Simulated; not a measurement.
# The vacancy V_O in GaBO3 (R-3c) at charge 0, part 2 of 2

Aim: the structure, spin and electronic states of V_O in GaBO3 (R-3c) with charge 0. The model is a cell of 80 host atoms with 1 O taken out.

Plane-wave PAW DFT, PBEsol; relaxation and single points of a defect supercell.

So far: Set-up; Relaxing the atoms, PBEsol.

### 3. Single point on the relaxed structure

Level of this step: plane-wave PAW DFT, PBEsol; single point of a neutral defect supercell on the structure relaxed with PBEsol.

Defect states can disperse in a cell of this size, so the energy is taken again at a 2×2×2 shifted mesh, on the relaxed structure. This run also reports how far each state near the gap is spread.

The sampling is now a 2×2×2 shifted mesh.

Input file q0.point/input.yaml:

```yaml
crystal:
  checkpoint: "../q0.relax.run"
  host: checkpoint
basis:
  ecutwfc: 420
  xc_grid: 2
hamiltonian:
  xc: pbesol
kpoints:
  mp_grid: { grid: [2, 2, 2], shift: [0.5, 0.5, 0.5] }
scf:
  occupations: { method: fermi_dirac, width: 0.01 }
  max_iter: 100
output:
  forces: true
  eigenvalues: true
  charged_corrections:
    epsilon: [3.9, 3.9, 3.48]
    static_epsilon: [10.39, 10.39, 11.08]
    defect_position: [0.625, 0.474462, 0.275538]
  eigenstates: { localisation: true }
  populations: true
  band_densities: [{ bands: [v1, v1] }, { bands: [c1, c1] }]
  write_density: true
  write_potential: true
  volumetric_format: npy
checkpoint:
  read: "../q0.relax.run"
  write: "../q0.point.run"
  compress: false
  write_wavefunctions: false
  write_every: 100000
```

Started as:

```console
dft run input.yaml --threads 4 --pin off --max-ram 7536MiB --backend cpu --events-out ev --progress --plain --runs-dir out
```

Numbers of over 12 decimals in the logs are rounded to 6 here.

Log:

```text
[...]
crystal.checkpoint: the structure is that of <dir>, a `relax` run, at its step 22: its result, under pbesol at a charge of 0 e; 79 atoms read, 0 with a starting moment; crystal.structure_sha256 for this input is
[...]
Crystal: 79 atoms, lattice volume = 688.139 Å³
Basis set: ecut = 420 eV, 13447 PW (Γ), exchange–correlation on 150×150×150 points (8 copies of the dense FFT grid, shifted against one another)
Bands: 348, of which v1, the nominal top of the filled ones, is band 269 counted from 1 (268 counted from 0)
Symmetry: 1 space group operations
[...]
k-points: 4 of 8 (time reversal used)
[...]
Stability of the state it starts from, as read at its close in the unpolarized treatment: not read negative (Ritz values of 1 − χ₀K, real part plus size of imaginary part, from 1.0 to 1.4, by its mixing steps under no symmetry)
[...]
iter 1 solved again at ethr=2.16e-6 eV; its pass at ethr=3.10e-3 eV (dr2=1.16e-2 eV) is discarded
[...]
SCF iter   7: F=-88743.251656 eV  HF=-88743.251656 eV  |F-HF|=2.16e-8  |Δ(HF+E_count)|=   2.94e-8  Δρ=2.61e-6  dr2=3.42e-8  ethr=1.86e-11  ⟨swp⟩=10.8  Hψ=8336  notcnv=0
SCF 1 converged in 7 iterations: F = -88743.251656 eV  dr2 = 3.42e-8
[...]
SCF converged after 7 iterations
Free energy (F): -88743.251656 eV
[...]
Internal energy: -88743.251656 eV  (E = F + TS)
E sigma→0 (E₀):  -88743.251656 eV
Fermi energy:    10.307076 eV
[...]
--- Forces (eV/Å), atoms counted from 1 ---
  atom   1  Ga     0.00069420     0.00123272    -0.00354484
  atom   2  Ga     0.00147925    -0.00235802     0.00367108
  [... 12 atoms left out ...]
  atom  15  O     -0.01359906    -0.03719404    -0.01599213
  [... 9 atoms left out ...]
  atom  25  O     -0.06103330     0.08565682    -0.06146226
  [... 2 atoms left out ...]
  atom  28  O      0.02077869    -0.03376039    -0.01855973
  [... 12 atoms left out ...]
  atom  41  Ga    -0.01639476     0.00047652     0.03006098
  [... 3 atoms left out ...]
  atom  45  O      0.05191844    -0.04427008    -0.00279628
  atom  46  O      0.02975887     0.02445442    -0.01020297
  [... 15 atoms left out ...]
  atom  62  B      0.08318395    -0.23287427     0.05631147
  [... 4 atoms left out ...]
  atom  67  O      0.03023593    -0.03010418     0.01472650
  [... 3 atoms left out ...]
  atom  71  Ga     0.02025602     0.12059673    -0.07710595
  [... 4 atoms left out ...]
  atom  76  O     -0.02329049     0.10225617     0.00059008
  [... 3 atoms left out ...]
  max |Σ_I F_I| component: 6.36e-5 eV/Å
--- Band table (eV) ---
[...]
[... further k-points left out ...]
--- Löwdin populations: 79 sites ---
  site symbol       q [e]
     0     Ga     11.9727
     1     Ga     11.9721
  [... 12 atoms left out ...]
    14      O      6.4775
  [... 9 atoms left out ...]
    24      O      6.4684
  [... 2 atoms left out ...]
    27      O      6.4854
  [... 12 atoms left out ...]
    40     Ga     12.0203
  [... 3 atoms left out ...]
    44      O      6.4858
    45      O      6.4814
  [... 15 atoms left out ...]
    61      B      2.6793
  [... 4 atoms left out ...]
    66      O      6.4865
  [... 3 atoms left out ...]
    70     Ga     12.2289
  [... 4 atoms left out ...]
    75      O      6.4605
  [... 3 atoms left out ...]
  spilling = 0.004455 (of n_electrons = 538.000000)
--- Band densities, each state counted as filled ---
  window                                       electrons  max residual (eV)  cut levels
  bands: [v1, v1]                               2.000000             1.2e-9           0
  bands: [c1, c1]                               2.000000             3.4e-4           0
```

Run time: 86 s. Hardware: 4 threads of Intel Xeon Platinum 8259CL at 2.50GHz (Skylake/Cascade Lake), shared host; peak memory 4.6 GiB.

Under PBEsol at a 2×2×2 shifted mesh the largest force component on this structure is 0.23 eV/Å, so it isn't at rest in these settings.

States next to the filling edge at the first k-point, on the run's own zero (eigenstates.tsv). The participation number counts the atoms that a state is spread over, of 79; bands count from 0.

| spin | band | energy (eV) | occupation | participation | largest share on | share |
| --- | --- | --- | --- | --- | --- | --- |
| both | 263 | 7.368 | 2.00 | 33.4 | O58 | 0.06 |
| both | 264 | 7.382 | 2.00 | 25.8 | O39 | 0.10 |
| both | 265 | 7.403 | 2.00 | 22.4 | O36 | 0.11 |
| both | 266 | 7.443 | 2.00 | 28.9 | O69 | 0.09 |
| both | 267 | 7.527 | 2.00 | 7.5 | O38 | 0.33 |
| both | 268 | 8.601 | 2.00 | 8.4 | B62 | 0.26 |
| both | 269 | 11.782 | 0.00 | 39.6 | Ga41 | 0.10 |
| both | 270 | 12.066 | 0.00 | 25.3 | Ga41 | 0.14 |
| both | 271 | 12.382 | 0.00 | 47.0 | B62 | 0.07 |
| both | 272 | 13.052 | 0.00 | 21.5 | Ga71 | 0.13 |
| both | 273 | 13.244 | 0.00 | 40.2 | B62 | 0.09 |

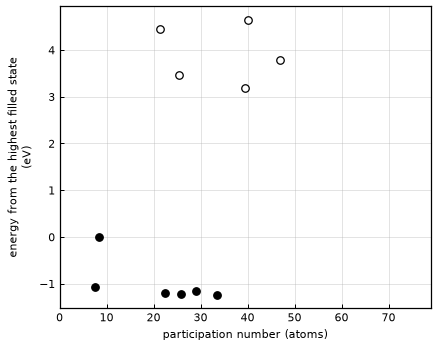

States next to the filling edge at the first k-point: energy against spread. Filled marks are occupied, open marks empty.

Under PBEsol at the first k-point of a 2×2×2 shifted mesh, the highest filled state is spread over 8 of 79 atoms, and the lowest empty one, 3.18 eV above it, is spread over 40 of 79 atoms.

Löwdin populations of the atoms near the centre, and their excess over far atoms of the same element, which can also hold differences between inequivalent host sites (the log counts sites from 0):

| atom | distance from the centre (Å) | electrons | excess |
| --- | --- | --- | --- |
| B62 | 1.29 | 2.679 | 0.264 |
| Ga71 | 1.67 | 12.229 | 0.256 |
| Ga41 | 2.08 | 12.020 | 0.048 |
| O76 | 2.23 | 6.460 | -0.027 |
| O25 | 2.38 | 6.468 | -0.019 |
| O28 | 2.69 | 6.485 | -0.002 |
| O67 | 2.75 | 6.487 | -0.001 |
| O46 | 2.75 | 6.481 | -0.006 |

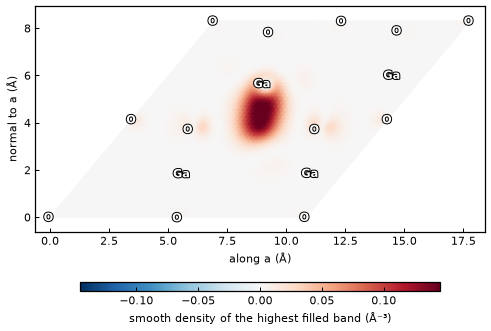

Smooth density of the highest filled band in the ac plane at fractional y = 0.474, through the centre, with atoms of O and Ga within 0.45 Å of it.

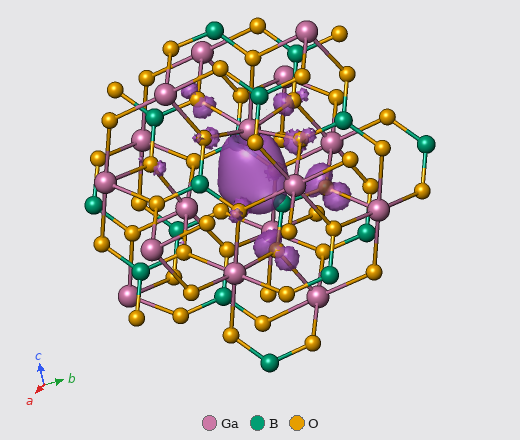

Surfaces of smooth density of the highest filled band = ±0.055 Å⁻³, which hold about 50 % of the integral of its size. The two colours are the two signs. Atoms within 5.5 Å of the centre are drawn.

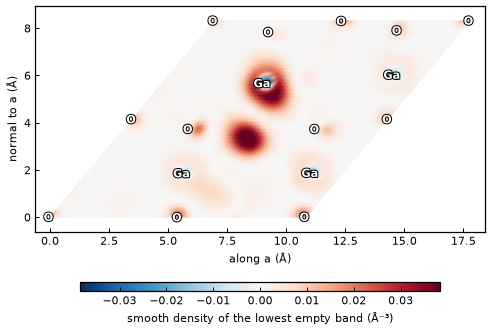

Smooth density of the lowest empty band in the ac plane at fractional y = 0.474, through the centre, with atoms of O and Ga within 0.45 Å of it.

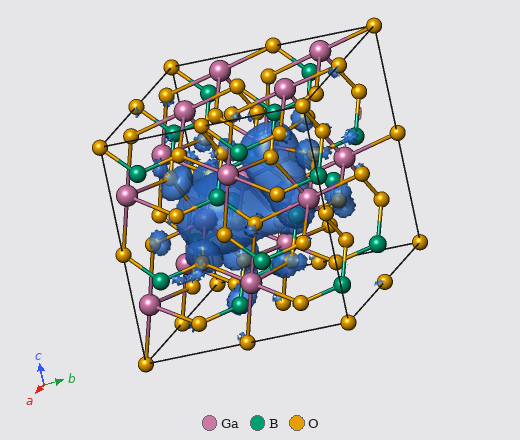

Surfaces of smooth density of the lowest empty band = ±0.018 Å⁻³, which hold about 50 % of the integral of its size. The two colours are the two signs. Bonds to atoms that aren't drawn are left out.

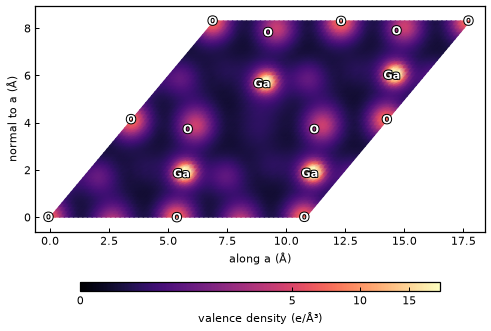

Valence density in the ac plane at fractional y = 0.474, through the centre, with atoms of O and Ga within 0.45 Å of it. It is the smooth field of the valence electrons, not physical close to the nuclei. The colour scale is stretched toward low values.

From the caveats of place-levels on the PBEsol run of this state at a 2×2×2 shifted mesh, each cut to its opening words:

- charge 0: its displacements don't fall off away from the defect: farther atoms stand 0.029 Å off the host's places

### 4. Outcome

```
charge                                                                 : 0
total moment                                                           : none, the run has no spin polarisation
energy gained in the first finished relaxation of this state as set up : 2.30 eV, from the randomly displaced start
largest displacement from the ideal sites                              : 0.33 Å
atoms nearest to the centre                                            : B 1.29, Ga 1.67, Ga 2.08, O 2.23, O 2.38, O 2.69 Å
highest filled state at the first k-point                              : spread over 8 of 79 atoms
lowest empty state at the first k-point                                : 3.18 eV above it, spread over 40 of 79 atoms
```

In words: At charge 0 the cell relaxes by 2.30 eV from its start (a figure that depends in part on that start) in its first finished relaxation; after the last one (PBEsol) atoms stand up to 0.33 Å from the ideal sites; at the first k-point the highest filled state is spread over 8 of 79 atoms and the lowest empty one lies 3.18 eV above it. place-levels (PBEsol) holds charge 0 at 0 μB, and puts (+1/0) at 1.94 eV (no change of the lowest state) and (0/−1) at 4.24 eV above the valence top, with a gap of 4.17 eV. The energy fell by 2.299 eV from the randomly displaced start; against the sites as typed, Ga71 ends farthest off, by 0.33 Å, once the mean shift is taken out. What this leaves open: PBEsol makes the gap too small and tends to spread out bound carriers; force components of up to 0.23 eV/Å remain in a run at the final settings.

[Logs are printed without paths, hosts, clocks, repeated set-up lines and the standing remarks that a program may print on its own settings, such as how far it seeks lower states.]

[Hosts, paths, dates, database ids (printed as entryN), source tags and the programs' standing remarks are cut or masked in the printed files.]

[A defect's name tells the site on which it was built; relaxed atoms can leave that site.]

[For some hosts the program warned that the k-mesh of the response run may be too coarse for force constants and the static dielectric constant; such warnings are not shown here.]
